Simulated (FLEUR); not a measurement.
# CrCuO2: parallel and opposed starts, part 3 of 5

Aim: find out whether CrCuO2 carries moments, and which collinear order costs least.

FLEUR MaX-R8.1; PBE with U = 3.5 eV on Cr d and U = 6 eV on Cu d; all-electron FLAPW, Dirac cores, scalar-relativistic bands.

So far, largest spin moment in the muffin-tin sphere (μB): step 2 (start 1: ferro ++) 2.93; step 3 (start 2: antiferro q=(0,1/2,1/2) +-+-) 2.89.

## (4) Start 3: antiferro q=(0,0,1/2) +-+-

An opposed order shows whether neighbours prefer unlike signs.

This order needs a doubled cell of 8 atoms. The mesh is halved along the doubled vector, so that both cells sample the same points. The k list default-1 (kpts.xml, not shown) is a Γ-centred 10×10×5 mesh. The seed on Cu dies away in this run, so the pattern is judged on the other seeded atoms.

Input file inp.xml:

```
<?xml version="1.0" encoding="UTF-8" standalone="no"?>
<fleurInput fleurInputVersion="0.39">
   <comment>
      CrCuO2
   </comment>
   <calculationSetup>
      <cutoffs Kmax="4.4" Gmax="13.2" GmaxXC="13.2" numbands="0"/>
      <scfLoop itmax="120" minDistance="0.0001" maxIterBroyd="15" imix="Anderson" alpha="0.05" precondParam="0.0" spinf="2.0" sdNocoIR="T"/>
      <coreElectrons ctail="T" frcor="F" kcrel="0" coretail_lmax="0"/>
      <xcFunctional name="pbe" relativisticCorrections="F"/>
      <magnetism jspins="2"/>
      <soc l_soc="F" theta="0.0" phi="0.0" spav="F"/>
      <expertModes spex="0" secvar="F"/>
      <geometryOptimization l_f="F" forcealpha="1.0" forcemix="BFGS" epsdisp="0.00001" epsforce="0.00001"/>
      <ldaU l_linMix="F" mixParam="0.05" spinf="1.0"/>
   </calculationSetup>
   <cell>
      <bzIntegration valenceElectrons="74.0" mode="hist" fermiSmearingEnergy="0.00183747">
         <kPointListSelection listName="default-1"/>
         <xi:include xmlns:xi="http://www.w3.org/2001/XInclude" href="kpts.xml"> </xi:include>
      </bzIntegration>
      <xi:include xmlns:xi="http://www.w3.org/2001/XInclude" href="sym.xml"> </xi:include>
      <bulkLattice scale="1.0">
         <bravaisMatrix>
            <row-1>    2.8094558294428196     1.6220400793972072    10.7714389102200006</row-1>
            <row-2>   -2.8094558294428196     1.6220400793972072    10.7714389102200006</row-2>
            <row-3>    0.0000000000000000    -6.4881603175888287    21.5428778204400011</row-3>
         </bravaisMatrix>
      </bulkLattice>
   </cell>
   <atomSpecies>
      <species name="Chromium (3.000" element="Cr" atomicNumber="24">
         <mtSphere radius="2.44" gridPoints="807" logIncrement="0.015"/>
         <atomicCutoffs lmax="10" lnonsphr="8"/>
         <electronConfig flipSpins="F">
            <coreConfig>(1s1/2) (2s1/2) (2p1/2) (2p3/2)</coreConfig>
            <valenceConfig>(3s1/2) (3p1/2) (3p3/2) (4s1/2) (3d3/2) (3d5/2)</valenceConfig>
            <stateOccupation state="(4s1/2)" spinUp="0.5" spinDown="0.5"/>
            <stateOccupation state="(3d3/2)" spinUp="1.0" spinDown="1.0"/>
            <stateOccupation state="(3d5/2)" spinUp="3.0" spinDown="0.0"/>
         </electronConfig>
         <energyParameters s="4" p="4" d="3" f="4"/>
         <ldaU l="2" U="3.5" J="0.0" l_amf="F"/>
         <lo type="SCLO" l="0" n="3" eDeriv="0"/>
         <lo type="SCLO" l="1" n="3" eDeriv="0"/>
      </species>
      <species name="Chromium (-3.000" element="Cr" atomicNumber="24">
         <mtSphere radius="2.44" gridPoints="807" logIncrement="0.015"/>
         <atomicCutoffs lmax="10" lnonsphr="8"/>
         <electronConfig flipSpins="F">
            <coreConfig>(1s1/2) (2s1/2) (2p1/2) (2p3/2)</coreConfig>
            <valenceConfig>(3s1/2) (3p1/2) (3p3/2) (4s1/2) (3d3/2) (3d5/2)</valenceConfig>
            <stateOccupation state="(4s1/2)" spinUp="0.5" spinDown="0.5"/>
            <stateOccupation state="(3d3/2)" spinUp="1.0" spinDown="1.0"/>
            <stateOccupation state="(3d5/2)" spinUp="0.0" spinDown="3.0"/>
         </electronConfig>
         <energyParameters s="4" p="4" d="3" f="4"/>
         <ldaU l="2" U="3.5" J="0.0" l_amf="F"/>
         <lo type="SCLO" l="0" n="3" eDeriv="0"/>
         <lo type="SCLO" l="1" n="3" eDeriv="0"/>
      </species>
      <species name="Copper (Cu1.001" element="Cu" atomicNumber="29">
         <mtSphere radius="2.17" gridPoints="717" logIncrement="0.017"/>
         <atomicCutoffs lmax="8" lnonsphr="6"/>
         <electronConfig flipSpins="F">
            <coreConfig>(1s1/2) (2s1/2) (2p1/2) (2p3/2) (3s1/2) (3p1/2) (3p3/2)</coreConfig>
            <valenceConfig>(4s1/2) (3d3/2) (3d5/2)</valenceConfig>
            <stateOccupation state="(4s1/2)" spinUp="1.0" spinDown="0.0"/>
         </electronConfig>
         <energyParameters s="4" p="4" d="3" f="4"/>
         <ldaU l="2" U="6.0" J="0.0" l_amf="F"/>
      </species>
      <species name="Copper (Cu-1.001" element="Cu" atomicNumber="29">
         <mtSphere radius="2.17" gridPoints="717" logIncrement="0.017"/>
         <atomicCutoffs lmax="8" lnonsphr="6"/>
         <electronConfig flipSpins="F">
            <coreConfig>(1s1/2) (2s1/2) (2p1/2) (2p3/2) (3s1/2) (3p1/2) (3p3/2)</coreConfig>
            <valenceConfig>(4s1/2) (3d3/2) (3d5/2)</valenceConfig>
            <stateOccupation state="(4s1/2)" spinUp="0.0" spinDown="1.0"/>
         </electronConfig>
         <energyParameters s="4" p="4" d="3" f="4"/>
         <ldaU l="2" U="6.0" J="0.0" l_amf="F"/>
      </species>
      <species name="Oxygen (O)" element="O" atomicNumber="8">
         <mtSphere radius="1.23" gridPoints="407" logIncrement="0.026"/>
         <atomicCutoffs lmax="6" lnonsphr="4"/>
         <electronConfig flipSpins="F">
            <coreConfig>(1s1/2)</coreConfig>
            <valenceConfig>(2s1/2) (2p1/2) (2p3/2)</valenceConfig>
            <stateOccupation state="(2p1/2)" spinUp="0.666667" spinDown="0.666667"/>
            <stateOccupation state="(2p3/2)" spinUp="1.333333" spinDown="1.333333"/>
         </electronConfig>
         <energyParameters s="2" p="2" d="3" f="4"/>
      </species>
   </atomSpecies>
   <atomGroups>
      <atomGroup species="Chromium (3.000">
         <relPos label="                   1">1.000/2.000 1.000/2.000 1.000/4.000</relPos>
         <force calculate="T" relaxXYZ="TTT"/>
      </atomGroup>
      <atomGroup species="Chromium (-3.000">
         <relPos label="                   2">1.000/2.000 1.000/2.000 -1.000/4.000</relPos>
         <force calculate="T" relaxXYZ="TTT"/>
      </atomGroup>
      <atomGroup species="Copper (Cu1.001">
         <relPos label="                   3">.0000000000 .0000000000 .0000000000</relPos>
         <force calculate="T" relaxXYZ="TTT"/>
      </atomGroup>
      <atomGroup species="Copper (Cu-1.001">
         <relPos label="                   4">.0000000000 .0000000000 1.000/2.000</relPos>
         <force calculate="T" relaxXYZ="TTT"/>
      </atomGroup>
      <atomGroup species="Oxygen (O)">
         <relPos label="                   5">.1079200000 .1079200000 .0539600000</relPos>
         <force calculate="T" relaxXYZ="TTT"/>
      </atomGroup>
      <atomGroup species="Oxygen (O)">
         <relPos label="                   6">.1079200000 .1079200000 -.4460400000</relPos>
         <force calculate="T" relaxXYZ="TTT"/>
      </atomGroup>
      <atomGroup species="Oxygen (O)">
         <relPos label="                   7">-.1079200000 -.1079200000 .4460400000</relPos>
         <force calculate="T" relaxXYZ="TTT"/>
      </atomGroup>
      <atomGroup species="Oxygen (O)">
         <relPos label="                   8">-.1079200000 -.1079200000 -.0539600000</relPos>
         <force calculate="T" relaxXYZ="TTT"/>
      </atomGroup>
   </atomGroups>
   <output dos="F" band="F" slice="F">
      <bandDOS minEnergy="-.5*Htr" maxEnergy="0.5*Htr" sigma="0.015" storeEVData="T"/>
      <plotting iplot="0" polar="F">
         <plot TwoD="T" vec1="  1.0  0.0  0.0" vec2="  0.0  1.0  0.0" vec3="  0.0  0.0  1.0" zero="  0.0  0.0  0.0" file="plot"/>
      </plotting>
      <moessbauerParams electricFieldGradient="F" isomerShift="F" coreHyperfine="F" valenceHyperfine="F"/>
   </output>
</fleurInput>
```

Input file crystal.txt:

```
CrCuO2
&input film=F cartesian=F /
1.48670000000  0.85834664520  5.70000000000
-1.48670000000  0.85834664520  5.70000000000
0.00000000000  -3.43338658080  11.40000000000
1.8897261246
1.0 1.0 1.0

8
24 0.50000000000  0.50000000000  0.25000000000 : 3.000
24 0.50000000000  0.50000000000  0.75000000000 : -3.000
29 0.00000000000  0.00000000000  0.00000000000 : 1.001
29 0.00000000000  0.00000000000  0.50000000000 : -1.001
8 0.10792000000  0.10792000000  0.05396000000
8 0.10792000000  0.10792000000  0.55396000000
8 0.89208000000  0.89208000000  0.44604000000
8 0.89208000000  0.89208000000  0.94604000000

&kpt div1=10 div2=10 div3=5 gamma=T /
```

Run with:

```sh
$ OMP_NUM_THREADS=1 inpgen -f crystal.txt > inpgen.log  # inp.xml is then edited as shown
$ OMP_NUM_THREADS=1 mpirun -n 4 fleur_MPI > fleur.log
```

Output:

```text
[banner, memory and clock lines left out]
Welcome to FLEUR        (www.flapw.de)
      MaX-Release 8.1          (www.max-centre.eu)

 ========== k-point set info ==========
 Selected k-point list: default-1
 k-point list type: mesh
 0 x 0 x 0
 Number of k points: 144

 [... set-up left out ...]
 no density matrix found ... skipping LDA+U
 Reset of history
 Iteration:     1   Distance:      43.35778891 me/bohr^3
 Iteration:     2   Distance:      33.45983630 me/bohr^3
 Iteration:     3   Distance:      29.01141788 me/bohr^3
[...]
(-0.00002,-0.00036) (-0.00008,+0.00000) (-0.00004,+0.00005) (+0.95242,+0.00000) (-0.00006,+0.00000)
               (+0.00001,+0.00000) (-0.00002,+0.00036) (-0.00006,+0.00001) (-0.00006,+0.00000) (+0.93715,+0.00000)
            </densityMatrixFor>
            <densityMatrixFor spin="2" atomType="4" uIndex="4" l="2" U="6.00000000" J="0.00000000">
               (+0.93715,+0.00000) (+0.00006,+0.00000) (-0.00006,-0.00001) (+0.00002,+0.00036) (+0.00001,+0.00000)
               (+0.00006,+0.00000) (+0.95242,+0.00000) (+0.00004,+0.00005) (-0.00008,+0.00000) (+0.00002,-0.00036)
[... rest left out ...]
```

Run time: 16 min. Hardware: 4 MPI ranks of Intel Xeon 6975P-C (Granite Rapids), shared host; peak memory 1.2 GiB.

Spin moment in the muffin-tin sphere by atom:

| atom | spin moment in the muffin-tin sphere (μB) |
| --- | --- |
| Cr1 | 2.89 |
| Cr2 | -2.89 |
| Cu3 | 0.00 |
| Cu4 | 0.00 |
| O5 | -0.01 |
| O6 | 0.01 |
| O7 | -0.01 |
| O8 | 0.01 |

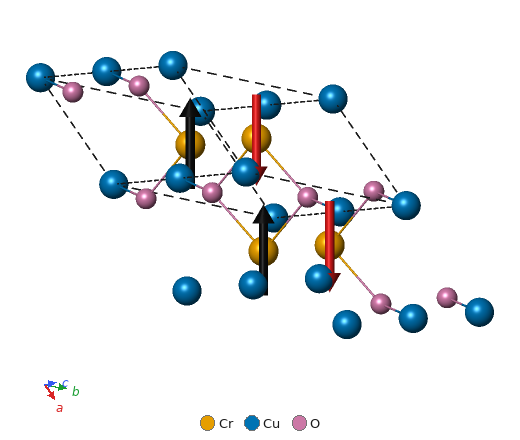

Spin moment in the muffin-tin sphere as arrows, the longest 2.89 μB. Up and down stand for the sign. Arrows give size and sign along the axis of quantisation, drawn up and down the page. The two directions have two colours. Bonds to atoms that aren't drawn are left out. 2×1×1 cells are drawn. Some periodic images of atoms are drawn too.

Read from the output:

```yaml
free_energy: -155446.6516 eV
program_s_band_gap_on_this_mesh_in_a_metal_only_a_level_spacing: 2.305 eV
net_moment: 0 μB
final_state: antiferromagnetic
```

It lies 1.63 meV a seeded atom under the first start, and its largest moment is 2.89 μB against 2.93 μB.

## (5) Run 4 (antiferro q=(1/2,1/2,1/2) +-+-)

An opposed order shows whether neighbours prefer unlike signs.

This order needs a doubled cell of 8 atoms. The mesh is halved along the doubled vector, so that both cells sample the same points. The k list default-1 (kpts.xml, not shown) is a Γ-centred 5×10×10 mesh.

Changes to inp.xml since step 4:

```diff
@@ -24,5 +24,5 @@
          <bravaisMatrix>
-            <row-1>    2.8094558294428196     1.6220400793972072    10.7714389102200006</row-1>
-            <row-2>   -2.8094558294428196     1.6220400793972072    10.7714389102200006</row-2>
-            <row-3>    0.0000000000000000    -6.4881603175888287    21.5428778204400011</row-3>
+            <row-1>    5.6189116588856391     3.2440801587944144    21.5428778204400011</row-1>
+            <row-2>    0.0000000000000000     3.2440801587944144    21.5428778204400011</row-2>
+            <row-3>    2.8094558294428196    -1.6220400793972072    21.5428778204400011</row-3>
          </bravaisMatrix>
@@ -97,3 +97,3 @@
       <atomGroup species="Chromium (3.000">
-         <relPos label="                   1">1.000/2.000 1.000/2.000 1.000/4.000</relPos>
+         <relPos label="                   1">-1.000/4.000 1.000/2.000 1.000/2.000</relPos>
          <force calculate="T" relaxXYZ="TTT"/>
@@ -101,3 +101,3 @@
       <atomGroup species="Chromium (-3.000">
-         <relPos label="                   2">1.000/2.000 1.000/2.000 -1.000/4.000</relPos>
+         <relPos label="                   2">1.000/4.000 1.000/2.000 1.000/2.000</relPos>
          <force calculate="T" relaxXYZ="TTT"/>
@@ -109,3 +109,3 @@
       <atomGroup species="Copper (Cu-1.001">
-         <relPos label="                   4">.0000000000 .0000000000 1.000/2.000</relPos>
+         <relPos label="                   4">1.000/2.000 .0000000000 .0000000000</relPos>
          <force calculate="T" relaxXYZ="TTT"/>
@@ -113,3 +113,3 @@
       <atomGroup species="Oxygen (O)">
-         <relPos label="                   5">.1079200000 .1079200000 .0539600000</relPos>
+         <relPos label="                   5">-.0539600000 .1079200000 .1079200000</relPos>
          <force calculate="T" relaxXYZ="TTT"/>
@@ -117,3 +117,3 @@
       <atomGroup species="Oxygen (O)">
-         <relPos label="                   6">.1079200000 .1079200000 -.4460400000</relPos>
+         <relPos label="                   6">.4460400000 .1079200000 .1079200000</relPos>
          <force calculate="T" relaxXYZ="TTT"/>
@@ -121,3 +121,3 @@
       <atomGroup species="Oxygen (O)">
-         <relPos label="                   7">-.1079200000 -.1079200000 .4460400000</relPos>
+         <relPos label="                   7">-.4460400000 -.1079200000 -.1079200000</relPos>
          <force calculate="T" relaxXYZ="TTT"/>
@@ -125,3 +125,3 @@
       <atomGroup species="Oxygen (O)">
-         <relPos label="                   8">-.1079200000 -.1079200000 -.0539600000</relPos>
+         <relPos label="                   8">.0539600000 -.1079200000 -.1079200000</relPos>
          <force calculate="T" relaxXYZ="TTT"/>
```

Input file crystal.txt:

```
CrCuO2
&input film=F cartesian=F /
2.97340000000  1.71669329040  11.40000000000
0.00000000000  1.71669329040  11.40000000000
1.48670000000  -0.85834664520  11.40000000000
1.8897261246
1.0 1.0 1.0

8
24 0.75000000000  0.50000000000  0.50000000000 : 3.000
24 0.25000000000  0.50000000000  0.50000000000 : -3.000
29 0.00000000000  0.00000000000  0.00000000000 : 1.001
29 0.50000000000  0.00000000000  0.00000000000 : -1.001
8 0.94604000000  0.10792000000  0.10792000000
8 0.44604000000  0.10792000000  0.10792000000
8 0.55396000000  0.89208000000  0.89208000000
8 0.05396000000  0.89208000000  0.89208000000

&kpt div1=5 div2=10 div3=10 gamma=T /
```

Output:

```text
[banner, memory and clock lines left out]
Welcome to FLEUR        (www.flapw.de)
      MaX-Release 8.1          (www.max-centre.eu)

 ========== k-point set info ==========
 Selected k-point list: default-1
 k-point list type: mesh
 0 x 0 x 0
 Number of k points: 144

 [... set-up left out ...]
 no density matrix found ... skipping LDA+U
 Reset of history
 Iteration:     1   Distance:      43.16448576 me/bohr^3
 Iteration:     2   Distance:      33.35448884 me/bohr^3
 Iteration:     3   Distance:      28.97540808 me/bohr^3
[...]
(+0.00001,-0.00037) (+0.00000,+0.00000) (-0.00002,-0.00004) (+0.95243,+0.00000) (+0.00002,-0.00003)
               (+0.00000,+0.00000) (+0.00001,+0.00037) (-0.00007,-0.00004) (+0.00002,+0.00003) (+0.93718,+0.00000)
            </densityMatrixFor>
            <densityMatrixFor spin="2" atomType="4" uIndex="4" l="2" U="6.00000000" J="0.00000000">
               (+0.93718,+0.00000) (-0.00002,+0.00003) (-0.00007,+0.00004) (-0.00001,+0.00037) (+0.00000,+0.00000)
               (-0.00002,-0.00003) (+0.95242,+0.00000) (+0.00002,-0.00004) (+0.00000,+0.00000) (-0.00001,-0.00037)
[... rest left out ...]
```

It took 21 min on 4 MPI ranks; peak memory 1.5 GiB.

The run was cut off at its time limit.

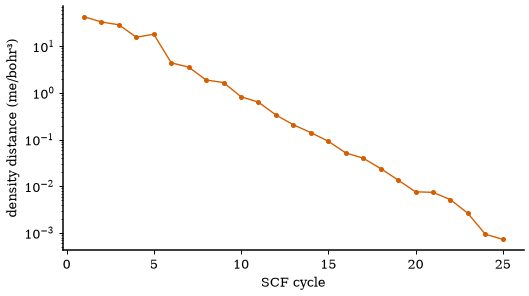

Distance of input and output densities by cycle.

After 25 cycles the density distance stands at 7.3e-4 me/bohr³, still falling.

(Part 3 of 5 ends here.)

[Logs and program files are shortened in this print: banners, set-up blocks, solver, clock and traceback lines can be left out without a mark of their own.]

[Logs are printed without paths, hosts, clocks, repeated set-up lines and the standing remarks that a program may print on its own settings, such as how far it seeks lower states.]

[Hosts, paths, dates, database ids (printed as entryN), source tags and the programs' standing remarks are cut or masked in the printed files.]

[Where a cell is said to come from a database of computed structures, the database is the Materials Project.]
